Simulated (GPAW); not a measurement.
## Optical response of BN (Qingsongite)

Wanted: where BN (Qingsongite) starts to absorb, how strongly, and its refractive index.

Main program and level: GPAW 26.7.0; DFT, PBE, plane-wave PAW (GPAW data sets), scalar-relativistic, RPA, optical limit.

**1. Starting point**

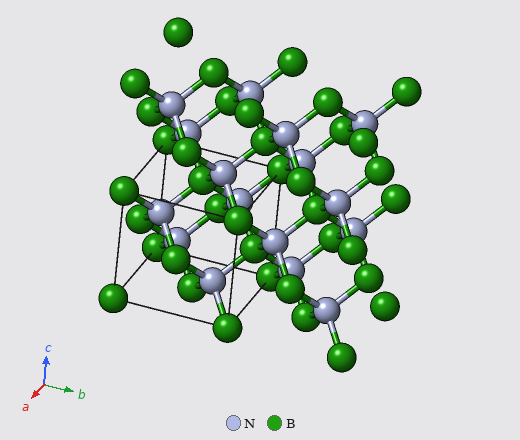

The starting structure, seen from a free direction (nitrogen light blue, boron green). 1×2×2 cells are drawn. This picture shows the conventional cell, with its axes. Bonds to atoms that aren't drawn are left out. Some periodic images of atoms are drawn too.

**2. Ground state**

First the ground state: is it a metal or has it a gap?

This step: DFT, PBE, plane-wave PAW (GPAW data sets), scalar-relativistic, ground state (GPAW 26.7.0).

gs.py

```python
from ase import Atoms
from ase.dft.bandgap import bandgap
from gpaw import GPAW, PW, FermiDirac

atoms = Atoms(['N', 'B'],
              cell=[[0.000000000000, 1.807500000000, 1.807500000000],
                    [1.807500000000, 0.000000000000, 1.807500000000],
                    [1.807500000000, 1.807500000000, 0.000000000000]],
              scaled_positions=[[0.750000000000, 0.750000000000, 0.750000000000],
                                [0.000000000000, 0.000000000000, 0.000000000000]],
              pbc=[True, True, True])
atoms.calc = GPAW(mode=PW(550), xc='PBE', kpts={'size': (11, 11, 11), 'gamma': True},
                  occupations=FermiDirac(0.05), maxiter=150, txt='gs.txt')
print('energy (eV)', atoms.get_potential_energy())
print('Fermi level (eV)', atoms.calc.get_fermi_level())
print('valence electrons', atoms.calc.get_number_of_electrons())
print('gap (eV)', bandgap(atoms.calc, output=None)[0])
print('direct gap (eV)', bandgap(atoms.calc, direct=True, output=None)[0])
atoms.calc.write('gs.gpw')
```

Command:

```sh
OMP_NUM_THREADS=1 python gs.py
```

Numbers of over 12 decimals in the logs are rounded to 6 here.

Output:

```text
__  _  _
 | _ |_)|_||  |
 |__||  | ||/\| - 26.7.0

Versions:
  Python: 3.12.14
  ASE:    3.29.0
  Numpy:  2.5.5
  Scipy:  1.18.1
  Libxc:  7.0.0

Input parameters:
  mode=PW(ecut=550.0),
  kpts=MonkhorstPack(size=(11, 11, 11), gamma=True),
  maxiter=150,
  occupations=Occupations(name='fermi-dirac', width=0.05, fixmagmom=False),
  xc=XC(name='PBE')

Diagonalizing LCAO Hamiltonian
Converting LCAO to pw mode

               N

       B

Atoms  # Å, Bohr magnetons
|   | symbol |        x |        y |        z |    initial magnetic moments |
| 0 |      N | 2.711250 | 2.711250 | 2.711250 | ( 0.0000,  0.0000,  0.0000) |
| 1 |      B | 0.000000 | 0.000000 | 0.000000 | ( 0.0000,  0.0000,  0.0000) |

Unit cell  # Å
| periodic |        x |        y |        z |  lengths |    angles |
|      yes | 0.000000 | 1.807500 | 1.807500 | 2.556191 | 60.000000 |
|      yes | 1.807500 | 0.000000 | 1.807500 | 2.556191 | 60.000000 |
|      yes | 1.807500 | 1.807500 | 0.000000 | 2.556191 | 60.000000 |

Number of symmetries: 24
Symmetry operations  # r_c * U_cc + t_c -> r_c
|    | kind |            matrix            |
|  0 |  E   |  1, 0, 0,  0, 1, 0,  0, 0, 1 |
|  1 |  σ   |  1, 0, 0,  0, 0, 1,  0, 1, 0 |
|  2 |  σ   |  1, 0,-1,  0, 1,-1,  0, 0,-1 |
|  3 |  C3  |  1, 0,-1,  0, 0,-1,  0, 1,-1 |
|  4 |  C3  |  1,-1, 0,  0,-1, 1,  0,-1, 0 |
|  5 |  σ   |  1,-1, 0,  0,-1, 0,  0,-1, 1 |
|  6 |  σ   |  0, 1, 0,  1, 0, 0,  0, 0, 1 |
|  7 |  C3  |  0, 1, 0,  0, 0, 1,  1, 0, 0 |
|  8 |  C2  |  0, 1,-1,  1, 0,-1,  0, 0,-1 |
|  9 |  S4  |  0, 1,-1,  0, 0,-1,  1, 0,-1 |
| 10 |  C3  |  0, 0, 1,  1, 0, 0,  0, 1, 0 |
| 11 |  σ   |  0, 0, 1,  0, 1, 0,  1, 0, 0 |
| 12 |  S4  |  0, 0,-1,  1, 0,-1,  0, 1,-1 |
| 13 |  C3  |  0, 0,-1,  0, 1,-1,  1, 0,-1 |
| 14 |  S4  |  0,-1, 1,  1,-1, 0,  0,-1, 0 |
| 15 |  C2  |  0,-1, 1,  0,-1, 0,  1,-1, 0 |
| 16 |  C3  |  0,-1, 0,  1,-1, 0,  0,-1, 1 |
| 17 |  S4  |  0,-1, 0,  0,-1, 1,  1,-1, 0 |
| 18 |  S4  | -1, 1, 0, -1, 0, 1, -1, 0, 0 |
| 19 |  C3  | -1, 1, 0, -1, 0, 0, -1, 0, 1 |
| 20 |  C3  | -1, 0, 1, -1, 1, 0, -1, 0, 0 |
| 21 |  S4  | -1, 0, 1, -1, 0, 0, -1, 1, 0 |
| 22 |  σ   | -1, 0, 0, -1, 1, 0, -1, 0, 1 |
| 23 |  C2  | -1, 0, 0, -1, 0, 1, -1, 1, 0 |

BZ-sampling:
  Number of BZ points: 1331
  Number of IBZ points: 56

  Monkhorst-Pack size: [11, 11, 11]
  Monkhorst-Pack shift: [0, 0, 0]

K-points  # in reciprocal-cell coordinates
|     |                                coordinates |     weight |
|   0 | (  0.00000000,   0.00000000,   0.00000000) | 0.00075131 |
|   1 | (  0.09090909,   0.09090909,   0.00000000) | 0.00450789 |
|   2 | (  0.09090909,   0.09090909,   0.09090909) | 0.00601052 |
|   3 | (  0.18181818,   0.09090909,   0.09090909) | 0.00901578 |
|   4 | (  0.18181818,   0.18181818,   0.00000000) | 0.00450789 |
|   5 | (  0.18181818,   0.18181818,   0.09090909) | 0.01803156 |
|   6 | (  0.18181818,   0.18181818,   0.18181818) | 0.00601052 |
|   7 | (  0.27272727,   0.18181818,   0.09090909) | 0.01803156 |
|   8 | (  0.27272727,   0.18181818,   0.18181818) | 0.01803156 |
|   9 | (  0.27272727,   0.27272727,   0.00000000) | 0.00450789 |
| ... |                                            |            |
|  55 | (  0.45454545,   0.45454545,   0.45454545) | 0.00601052 |

Plane wave coefficients: 355
Cutoff: 550.0 eV

Spin-components: 1 (collinear spins)
Bands:           8
Projectors:      10
Spin-degeneracy: 2
Datatype:        complex128

Parallelization:
  kpt:    1
  domain: 1
  band:   1

Density:
  Valence electrons: 8.0
  Components: 1
  Grid points: [14 14 14]
  Charge: 0.0  # |e|

Potential:
  Grid points: [14 14 14]

species:
  N:
    name:    Nitrogen
    id:
    Z:       7.0
    valence: 5
    core:    2
    charge:  0.0  # [|e|]
    compensation charges:
      type: gauss
      rc: 0.18  # [Å]
      lmax: 2
    cutoffs:
      filter: 1.11  # [Å]
      core: 0.96  # [Å]
    projectors
    | kind |    occ | energy [eV] | rcut [Å] |
    |   2s |  2.000 |     -18.583 |    0.603 |
    |   2p |  3.000 |      -7.089 |    0.529 |
    |    s |        |       8.629 |    0.603 |
    |    p |        |      20.123 |    0.529 |
    |    d |        |       0.000 |    0.577 |

    Using partial waves for N as LCAO basis

  B:
    name:    Boron
    id:
    Z:       5.0
    valence: 3
    core:    2
    charge:  0.0  # [|e|]
    compensation charges:
      type: gauss
      rc: 0.20  # [Å]
      lmax: 2
    cutoffs:
      filter: 1.14  # [Å]
      core: 1.38  # [Å]
    projectors
    | kind |    occ | energy [eV] | rcut [Å] |
    |   2s |  2.000 |      -9.443 |    0.635 |
    |   2p |  1.000 |      -3.606 |    0.635 |
    |    s |        |      17.768 |    0.635 |
    |    p |        |      23.605 |    0.635 |
    |    d |        |       0.000 |    0.635 |

    Using partial waves for B as LCAO basis

Reference energy: -2151.211071  # eV

eigensolver:
  PPCG
  Converge bands: occupied
  niter=2

density mixing:
  MSR1-Mixer
  Pratt-step length: 0.05
  Maximum mixing coefficient: 0.75
  Old densities: 10
  SVD Regularization: 0.005
  Good broyden scale: 1.0
  Trust region scale: 1.0
  Backstep threshold: 4.0
  History deletion threshold: 6.0
  Fourier metric: weight=20.0, sigma=0.015

occupation numbers:
  Fermi-Dirac:
    width: 0.0500  # eV

poisson solver:
  ecut: 4400.0  # eV

xc functional:
  name: PBE with 2 nearest neighbor stencil

convergence criteria:
- Maximum [total energy] change in last 3 cyles: 0.0005 eV / valence electron
- Maximum integral of absolute [dens]ity change: 0.0001 electrons / valence electron
- Maximum integral of absolute [eigenst]ate change: 4e-08 eV^2 / valence electron
maximum number of iterations: 150

SCF iterations
|iter     |      energy | eigst |  dens |
|iter:   1||  -17.934513 | +0.08 |       |
|iter:   2||  -17.776824 | -1.95 | -0.75 |
|iter:   3||  -17.168015 | -1.11 | -0.79 |
|iter:   4||  -17.160472 | -2.79 | -1.39 |
|iter:   5||  -17.160058 | -3.28 | -1.83 |
|iter:   6||  -17.160122c| -5.18 | -2.58 |
|iter:   7||  -17.160122c| -6.66 | -3.56 |
|iter:   8||  -17.160122c| -8.65c| -4.31c|

Converged in 8 steps
SCF loop duration: 2.353 s (0.294 s/step)
Energy contributions relative to reference atoms: (reference = -2151.211071)

Energy contributions:
  Kinetic:          14.505656
  Coulomb:         -13.389154
  Zero:             -0.030811
  External:          0.000000
  Xc:              -18.245813
  Entropy:          -0.000000
  Spinorbit:         0.000000
  ----------------------------
  Free energy:     -17.160122
  Extrapolated:    -17.160122

dipole moment: (-3.795374, -3.795374, -3.795374)  # |e|*Ang

Fermi level: 12.342
Eigenvalues  # (at kpt = [0.000, 0.000, 0.000])
| band index |      eig [eV] | occ [0-2] |
|          0 |       -10.164 |     2.000 |
|          1 |        10.133 |     2.000 |
|          2 |        10.133 |     2.000 |
|          3 |        10.133 |     2.000 |
|          4 |        18.932 |     0.000 |
|          5 |        18.932 |     0.000 |
|          6 |        18.933 |     0.000 |
|          7 |        20.405 |     0.000 |

Gap: 4.519 eV
Transition (v -> c):
  (s=0, k=0, n=3, [0.00, 0.00, 0.00]) -> (s=0, k=50, n=4, [0.45, 0.45, 0.00])
Direct/indirect transitions are different
Direct gap: 8.799 eV
Transition at: (s=0, k=0, n=3, [0.00, 0.00, 0.00])

--- standard output ---
energy (eV) -17.160122
Fermi level (eV) 12.342455
valence electrons 8.0
gap (eV) 4.519382
direct gap (eV) 8.799241
```

Run time: 3.8 s. Hardware: 1 thread of Arm Neoverse V2, shared host; peak memory 0.12 GiB.

Numbers from this step:

- energy: -17.16 eV
- Fermi energy: 12.34 eV
- gap on the k-mesh: 4.519 eV
- direct gap on the mesh: 8.799 eV
- electrons: 8

There is a gap, 4.52 eV on this mesh (points off the mesh can give less), so no carriers' term is needed.

**3. Bands for the response**

At the fixed density, many empty bands are solved on the mesh of the response, since the spectrum sums over them.

This step: DFT, PBE, plane-wave PAW (GPAW data sets), scalar-relativistic, bands at fixed density (GPAW 26.7.0).

nscf.py

```python
from ase.dft.bandgap import bandgap
from gpaw import GPAW, FermiDirac

calc = GPAW('gs.gpw').fixed_density(kpts={'size': (17, 17, 17), 'gamma': True}, nbands=20, convergence={'bands': 14},
                                    occupations=FermiDirac(0.001), txt='nscf.txt')
print('gap (eV)', bandgap(calc, output=None)[0])
print('direct gap (eV)', bandgap(calc, direct=True, output=None)[0])
print('top band over the Fermi level (eV)', min(calc.get_eigenvalues(kpt=k)[13] for k in range(len(calc.get_ibz_k_points()))) - calc.get_fermi_level())
calc.write('full.gpw', mode='all')
```

Command:

```sh
OMP_NUM_THREADS=1 python nscf.py
```

Output:

```text
Diagonalizing LCAO Hamiltonian
Converting LCAO to pw mode
convergence criteria:
- Maximum integral of absolute [eigenst]ate change: 4e-08 eV^2 / valence electron
maximum number of iterations: 150

SCF iterations
|iter     |      energy | eigst |  dens |
|iter:   1||             | +2.93 |       |
|iter:   2||             | +1.25 |       |
|iter:   3||             | -1.05 |       |
|iter:   4||             | -2.78 |       |
|iter:   5||             | -4.92 |       |
|iter:   6||             | -6.58 |       |
|iter:   7||             | -7.83c|       |
SCF steps: 7
  __  _  _
 | _ |_)|_||  |
 |__||  | ||/\| - 26.7.0

Versions:
  Python: 3.12.14
  ASE:    3.29.0
  Numpy:  2.5.5
  Scipy:  1.18.1
  Libxc:  7.0.0

Input parameters:
  mode=PW(ecut=550.0),
  convergence={'bands': 14},
  gpts=array([14, 14, 14]),
  kpts=MonkhorstPack(size=(17, 17, 17), gamma=True),
  maxiter=150,
  nbands=20,
  occupations=Occupations(name='fermi-dirac', width=0.001, fixmagmom=False),
  parallel={},
  xc=XC(name='PBE')

--- standard output ---
gap (eV) 4.459053
direct gap (eV) 8.799241
top band over the Fermi level (eV) 26.141739
```

It took 14 s on 1 thread; peak memory 0.16 GiB.

This step gave:

```
gap on the k-mesh : 4.459 eV
```

**4. Dielectric function, RPA**

Local fields let the induced charge screen the field inside the cell, which as a rule lowers ε, most along directions where the density is uneven.

This step: DFT, PBE, plane-wave PAW (GPAW data sets), scalar-relativistic, RPA, optical limit (GPAW 26.7.0).

df.py

```python
from gpaw.response.df import DielectricFunction

df = DielectricFunction('full.gpw', frequencies={'type': 'nonlinear', 'domega0': 0.03, 'omega2': 8},
                        ecut=50,
                        eta=0.12,
                        nbands=14,
                        txt='df.txt')
for direction in ['x', 'z']:
    df.get_dielectric_function(xc='RPA', direction=direction, filename=f'df_{direction}.csv')
```

Command:

```sh
OMP_NUM_THREADS=1 python df.py
```

Output:

```text
Using integrator: PointIntegrator
NonLinearFrequencyDescriptor(from 0.000 to 64.819 eV, 497 points)
Nonperiodic BCs:  [False False False]
Using integrator: PointIntegrator
NonLinearFrequencyDescriptor(from 0.000 to 64.819 eV, 497 points)
Nonperiodic BCs:  [False False False]

Calculating chi0 body with:
    Ground state adapter containing:
    Number of spins: 1
    Number of kpoints: 4913
    Number of irreducible kpoints: 165
    Number of completely occupied states: 4
    Number of partially occupied states: 4

    Linear response parametrization:
    q_c: [0.0, 0.0, 0.0]
    Number of frequency points: 497
    Planewave cutoff: 50.0
    Number of bands: 14
    Number of planewaves: 15
    Broadening (eta): 0.12

Integrating chi0 body.

Symmetries of q_c:
    Direct symmetries (Uq -> q): 24
    Indirect symmetries (TUq -> q): 24
In total 48 allowed symmetries.

165 groups of equivalent kpoints. 96.641563% reduction.

Integral kind: spectral function

Calculating chi0 optical extensions with:
    Ground state adapter containing:
    Number of spins: 1
    Number of kpoints: 4913
    Number of irreducible kpoints: 165
    Number of completely occupied states: 4
    Number of partially occupied states: 4

    Linear response parametrization:
    Number of frequency points: 497
    Planewave cutoff: 50.0
    Number of bands: 14
    Number of planewaves: 15
    Broadening (eta): 0.12
Integrating chi0 head and wings.

Symmetries of q_c:
    Direct symmetries (Uq -> q): 24
    Indirect symmetries (TUq -> q): 24
In total 48 allowed symmetries.

165 groups of equivalent kpoints. 96.641563% reduction.

Integral kind: spectral function wings
```

Elapsed: 3 s, on 1 thread; peak memory 0.2 GiB.

This step gave:

- electronic dielectric constant ε∞, mean over x, y and z (by symmetry where fewer were run): 4.517
- main peak of Im epsilon, first axis: 12.17 eV

Some rows of df_x.csv (energy; Re and Im without local fields; Re and Im with them):

```text
0.000000, 4.699922, 0.000000, 4.517031, 0.000000
0.429336, 4.704363, 0.002487, 4.521156, 0.002310
0.878195, 4.718587, 0.005133, 4.534365, 0.004766
1.347938, 4.744247, 0.008005, 4.558190, 0.007432
1.840057, 4.783523, 0.011195, 4.594647, 0.010390
2.356191, 4.839343, 0.014832, 4.646440, 0.013759
2.898142, 4.915724, 0.019101, 4.717273, 0.017707
3.467895, 5.018324, 0.024282, 4.812350, 0.022492
4.067647, 5.155390, 0.030822, 4.939244, 0.028519
4.699832, 5.339460, 0.039473, 5.109437, 0.036470
5.367152, 5.590698, 0.051606, 5.341342, 0.047589
6.072622, 5.944115, 0.070013, 5.666817, 0.064391
6.819608, 6.467759, 0.101369, 6.147501, 0.092871
7.611886, 7.321457, 0.166941, 6.927249, 0.151988
8.453705, 9.083064, 0.412810, 8.520348, 0.370163
9.349861, 12.112239, 3.478000, 11.284283, 3.077850
10.305790, 9.300228, 7.854506, 8.863133, 7.081343
11.327680, 7.989218, 11.198181, 7.772550, 10.161272
12.422601, -2.946216, 12.277796, -2.023270, 11.726904
13.598673, -1.739674, 5.069991, -1.463929, 4.879458
```

The Im ε, E ∥ x or z has structure finer than the step of the table below, so its rows give means over 1 eV, whole bins alone (the curve runs from 0 to 14.0 eV). Peaks (eV: height): 12.2: 15.7.

Values under the direct gap are tails of Lorentzian lines. The Im ε, E ∥ x or z by photon energy; means over each step:

| photon energy (eV) | Im ε, E ∥ x or z |
| --- | --- |
| 1 | 0.00547 |
| 2 | 0.0114 |
| 3 | 0.0186 |
| 4 | 0.0279 |
| 5 | 0.0414 |
| 6 | 0.0631 |
| 7 | 0.105 |
| 8 | 0.228 |
| 9 | 1.92 |
| 10 | 6.53 |
| 11 | 9.31 |
| 12 | 13.4 |
| 13 | 8.51 |

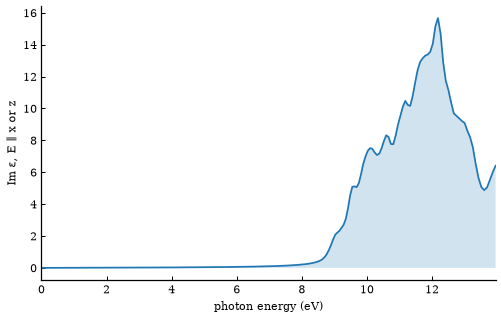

Im ε, E ∥ x or z against photon energy.

Re ε, E ∥ x or z against photon energy:

| photon energy (eV) | Re ε, E ∥ x or z |
| --- | --- |
| 0 | 4.52 |
| 1 | 4.54 |
| 2 | 4.61 |
| 3 | 4.73 |
| 4 | 4.92 |
| 5 | 5.21 |
| 6 | 5.63 |
| 7 | 6.29 |
| 8 | 7.50 |
| 9 | 10.3 |
| 10 | 10.1 |
| 11 | 8.96 |
| 12 | 4.05 |
| 13 | -2.43 |

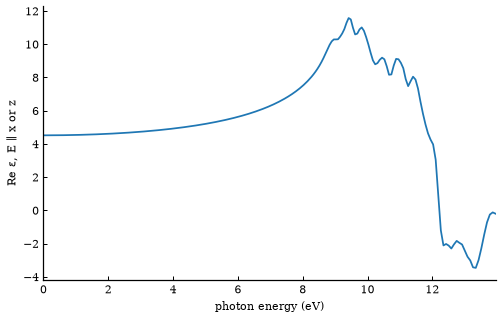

Re ε, E ∥ x or z, plotted against photon energy.

The refractive index n and extinction k by photon energy:

| photon energy (eV) | n | k |
| --- | --- | --- |
| 0 | 2.13 | 0 |
| 1 | 2.13 | 0.00128 |
| 2 | 2.15 | 0.00266 |
| 3 | 2.18 | 0.00425 |
| 4 | 2.22 | 0.00626 |
| 5 | 2.28 | 0.00899 |
| 6 | 2.37 | 0.0131 |
| 7 | 2.51 | 0.0205 |
| 8 | 2.74 | 0.0384 |
| 9 | 3.22 | 0.306 |
| 10 | 3.36 | 1.07 |
| 11 | 3.31 | 1.41 |
| 12 | 3.05 | 2.29 |
| 13 | 1.87 | 2.43 |

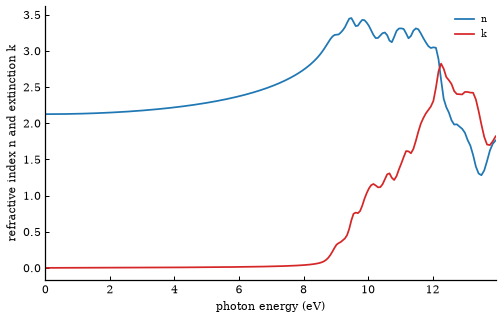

Refractive index n and extinction k against photon energy.

The Im ε, E ∥ x or z has structure finer than the step of the table below, so its rows give means over 1 eV, whole bins alone (the curve runs from 0 to 14.0 eV). Peaks (eV: height): without local fields 12.2: 17.1; with local fields 12.2: 15.7.

Values under the direct gap are tails of Lorentzian lines. The Im ε, E ∥ x or z by photon energy; means over each step:

| photon energy (eV) | without local fields | with local fields |
| --- | --- | --- |
| 1 | 0.00589 | 0.00547 |
| 2 | 0.0123 | 0.0114 |
| 3 | 0.0201 | 0.0186 |
| 4 | 0.0302 | 0.0279 |
| 5 | 0.0448 | 0.0414 |
| 6 | 0.0686 | 0.0631 |
| 7 | 0.115 | 0.105 |
| 8 | 0.253 | 0.228 |
| 9 | 2.17 | 1.92 |
| 10 | 7.28 | 6.53 |
| 11 | 10.3 | 9.31 |
| 12 | 14.6 | 13.4 |
| 13 | 8.79 | 8.51 |

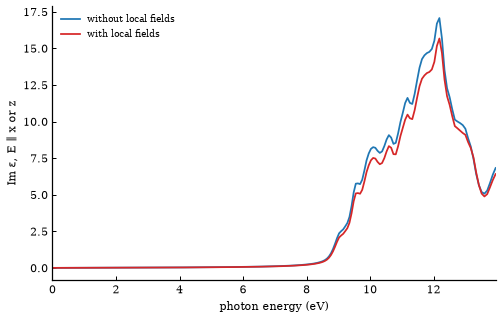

Im ε, E ∥ x or z against photon energy.

The reflectivity at normal incidence, E ∥ x or z has structure finer than the step of the table below, so its rows give means over 1 eV, whole bins alone (the curve runs from 0 to 14.0 eV). Peaks (eV: height): 12.3: 50.3.

Reflectivity at normal incidence, E ∥ x or z against photon energy; means over each step:

| photon energy (eV) | reflectivity at normal incidence, E ∥ x or z (%) |
| --- | --- |
| 1 | 13.0 |
| 2 | 13.3 |
| 3 | 13.7 |
| 4 | 14.4 |
| 5 | 15.3 |
| 6 | 16.6 |
| 7 | 18.5 |
| 8 | 21.8 |
| 9 | 28.0 |
| 10 | 32.4 |
| 11 | 35.4 |
| 12 | 44.9 |
| 13 | 47.5 |

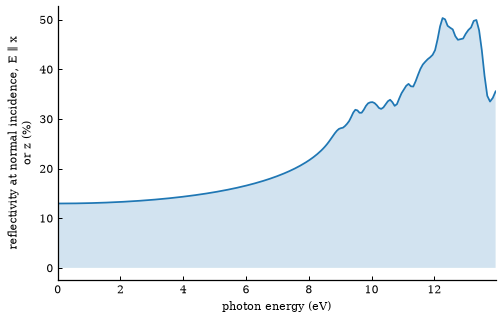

Reflectivity at normal incidence, E ∥ x or z against photon energy.

From ε follow the optical constants at some laser and lamp lines:

| wavelength (nm) | n | k | R (%) | 1/α |
| --- | --- | --- | --- | --- |
| 800 | 2.14 | 0.002 | 13.2 | 32 µm |
| 633 | 2.15 | 0.003 | 13.3 | 19 µm |
| 532 | 2.15 | 0.003 | 13.4 | 13 µm |
| 450 | 2.17 | 0.004 | 13.6 | 9.3 µm |
| 405 | 2.18 | 0.004 | 13.7 | 7.4 µm |
| 365 | 2.19 | 0.005 | 13.9 | 5.8 µm |
| 308 | 2.22 | 0.006 | 14.4 | 3.9 µm |

Below the direct gap, k and the depth come from the tails of the Lorentzian lines, not from transitions.

**5. Outcome**

- electronic dielectric constant ε∞, mean over x, y and z (by symmetry where fewer were run) (RPA): 4.52
- main peak of Im epsilon, first axis: 12.2 eV

**Reading.** At this level (PBE, RPA) BN has ε∞ = 4.52 and n = 2.13 at 1550 nm, and Im ε peaks at 12.2 eV. On the mesh the gap is 4.46 eV and the least direct gap 8.80 eV, so on this mesh the band edges lie at different points. Local fields change the static value along x from 4.70 to 4.52 (-4 %). Excitons and phonon-assisted transitions are missing; PBE gaps are as a rule too small, which pulls the onset down and ε∞ up. The sum runs over mesh points, so small or evenly spaced maxima can still be ripples of the mesh.

[Machine, clock and banner lines and Python warnings are left out of the logs.]

[Logs are printed without paths, hosts, clocks, repeated set-up lines and the standing remarks that a program may print on its own settings, such as how far it seeks lower states.]

[Hosts, paths, dates, database ids (printed as entryN), source tags and the programs' standing remarks are cut or masked in the printed files.]
